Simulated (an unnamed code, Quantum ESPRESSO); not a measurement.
# Optical response of a layer of Te2Mo (model structure), part 4 of 4

Wanted: the polarisability per area and the absorbance of a Te2Mo (model structure) sheet. The structure is a model built here, which may or may not match a known phase. The cell is first relaxed with the unnamed code.

Quantum ESPRESSO 7.5; DFT, PBE, plane waves with norm-conserving potentials (PseudoDojo), scalar-relativistic, independent-particle optical response without local fields and without the non-local commutator.

So far. Step 3 (Ground state): There is a gap, 1.39 eV on this mesh (points off the mesh can give less), so no carriers' term is needed.

## Step 6: Dielectric function

The spectrum is a sum over vertical transitions between filled and empty bands at the fixed density, so many empty bands are needed.

This step: DFT, PBE, plane waves with norm-conserving potentials (PseudoDojo), scalar-relativistic, independent-particle optical response without local fields and without the non-local commutator (Quantum ESPRESSO 7.5).

Contents of epsilon.in:

```
&inputpp
  prefix = 'x'
  outdir = './tmp'
  calculation = 'eps'
/
&energy_grid
  smeartype = 'gauss'
  intersmear = 0.4
  wmin = 0.0
  wmax = 15
  nw = 500
/
```

Started as:

```
$ mpirun -n 4 epsilon.x -nk 4 -in epsilon.in
```

Output:

```text
[banner, memory and clock lines left out]

     Broadcasting variables...

     IMPORTANT: XC functional enforced from input :
     Exchange-correlation= PBE
                           (   1   4   3   4   0   0   0)
     Any further DFT definition will be discarded

     G-vector sticks info

     Fermi energy [eV] is:  1.32394
     The system is a dielectric...
     metallic system: redefining wmin =     0.000000

     Performing eps calculation...

     xx,yy,zz plasmon frequences [eV] are:     9.764311682    9.764311682    9.996637473
```

Hardware: 4 MPI ranks of Arm Neoverse V1, shared host.

This step gave:

| Quantity | Value |
| --- | --- |
| static polarisability along x | 9.923 Å |
| strongest absorbance peak | 3.111 eV |
| peak absorbance | 17.13 % |

Some rows of epsi_x.dat:

```text
# energy grid [eV]     epsi_x  epsi_y  epsi_z
#
    0.120240481    0.067678339    0.067678339    0.006932457
    0.841683367    0.962251995    0.962251995    0.054691270
    1.563126253    5.341041593    5.341041593    0.156950363
    2.284569138    5.115076283    5.115076283    0.684892854
    3.006012024    7.055784879    7.055784879    1.393534152
    3.727454910    4.973960450    4.973960450    3.990600539
    4.448897796    4.166020152    4.166020152    5.537523999
    5.170340681    2.747734663    2.747734663    2.844651940
    5.891783567    1.347409562    1.347409562    2.433186770
    6.613226453    1.134046628    1.134046628    3.629648383
    7.334669339    1.110087520    1.110087520    2.560885937
    8.056112224    1.731831750    1.731831750    2.124563080
    8.777555110    1.873429530    1.873429530    2.349099173
    9.498997996    1.336572402    1.336572402    1.563893500
   10.220440882    0.881514825    0.881514825    1.032581324
   10.941883768    0.801904544    0.801904544    0.828057745
   11.663326653    0.546976539    0.546976539    0.739295716
   12.384769539    0.574628369    0.574628369    0.504669171
   13.106212425    0.419605637    0.419605637    0.334220802
   13.827655311    0.328935515    0.328935515    0.284478588
   14.549098196    0.271240744    0.271240745    0.212408573
```

The absorbance of the free sheet, E ∥ x or y has structure finer than the step of the table below, so its rows give means over 1 eV, whole bins alone (the curve runs from 0 to 15 eV). Peaks (eV: height): 3.1: 17.1, 4.9: 16.6, 8.6: 15.3.

Values under the direct gap are tails of Lorentzian lines. Table of absorbance of the free sheet, E ∥ x or y by photon energy; means over each step:

| photon energy (eV) | absorbance of the free sheet, E ∥ x or y (%) |
| --- | --- |
| 1 | 2.24 |
| 2 | 9.85 |
| 3 | 15.9 |
| 4 | 14.9 |
| 5 | 13.6 |
| 6 | 6.96 |
| 7 | 6.87 |
| 8 | 11.9 |
| 9 | 12.9 |
| 10 | 9.19 |
| 11 | 7.37 |
| 12 | 6.34 |
| 13 | 5.37 |
| 14 | 4.15 |

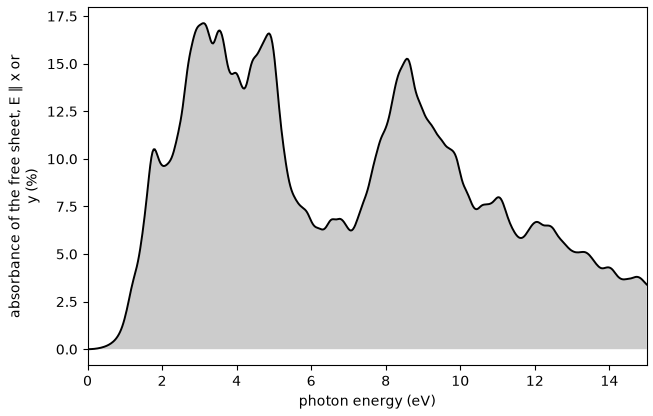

Absorbance of the free sheet, E ∥ x or y against photon energy.

The Im polarisability per area, E ∥ x or y has structure finer than the step of the table below, so its rows give means over 1 eV, whole bins alone (the curve runs from 0 to 15 eV). Peaks (eV: height): 1.7: 10.5, 2.9: 11.0, 8.6: 3.33.

Values under the direct gap are tails of Lorentzian lines. Table of Im polarisability per area, E ∥ x or y by photon energy; means over each step:

```
photon energy (eV)  Im polarisability per area, E ∥ x or y (Å)
                 1                                        3.08
                 2                                        8.70
                 3                                        10.0
                 4                                        6.98
                 5                                        5.12
                 6                                        1.98
                 7                                        1.66
                 8                                        2.65
                 9                                        2.62
                10                                        1.61
                11                                        1.14
                12                                       0.888
                13                                       0.690
                14                                       0.487
```

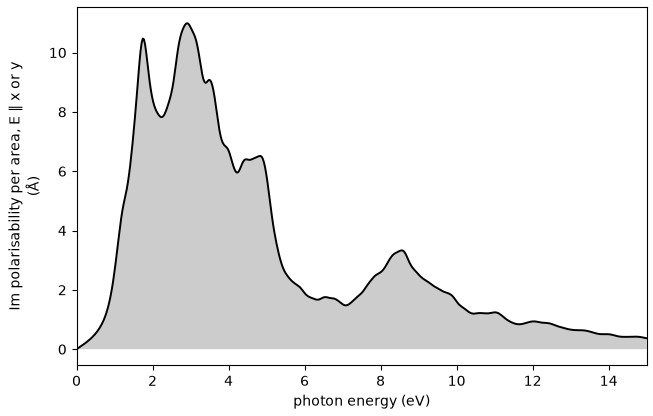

Im polarisability per area, E ∥ x or y, plotted against photon energy.

Table of Re polarisability per area, E ∥ x or y by photon energy:

| photon energy (eV) | Re polarisability per area, E ∥ x or y (Å) |
| --- | --- |
| 0 | 9.92 |
| 1 | 12.4 |
| 2 | 6.12 |
| 3 | 2.55 |
| 4 | -1.14 |
| 5 | -3.56 |
| 6 | -1.89 |
| 7 | -0.669 |
| 8 | 0.0231 |
| 9 | -1.58 |
| 10 | -1.81 |
| 11 | -1.37 |
| 12 | -1.16 |
| 13 | -1.17 |
| 14 | -1.04 |
| 15 | -0.950 |

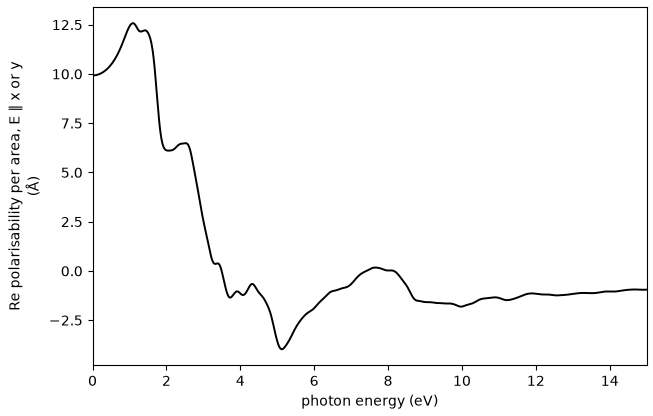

Re polarisability per area, E ∥ x or y, plotted against photon energy.

## Step 7: What came out

```json
{
 "static polarisability along x": "9.92 Å",
 "strongest absorbance peak": "3.11 eV",
 "peak absorbance": "17.1 %"
}
```

What this shows: At this level (PBE, independent particles) the Te2Mo sheet has a static in-plane polarisability of 9.92 Å and absorbs 10.0 % of green light at normal incidence. In the base run the highest peak of the absorbance is 17.1 % of normally incident light, at 3.11 eV (E ∥ x, up to 15 eV). Excitons and phonon-assisted transitions are missing, and so are local fields; PBE gaps are as a rule too small, which pulls the onset down and the polarisability up. Spin-orbit coupling is left out although heavy atoms are present. epsilon.x leaves out the commutator of the non-local potential, so its intensities are off, as a rule too high. The sum runs over mesh points, so small or evenly spaced maxima can still be ripples of the mesh. In the base run the cell is 19.3 Å high, and the in-plane polarisability is (ε − 1) times that height over 4π; a run in another cell uses its own height.

[Machine, clock, banner and «Message from routine» lines are left out of the logs.]

[Logs are printed without paths, hosts, clocks, repeated set-up lines and the standing remarks that a program may print on its own settings, such as how far it seeks lower states.]

[Hosts, paths, dates, database ids (printed as entryN), source tags and the programs' standing remarks are cut or masked in the printed files.]
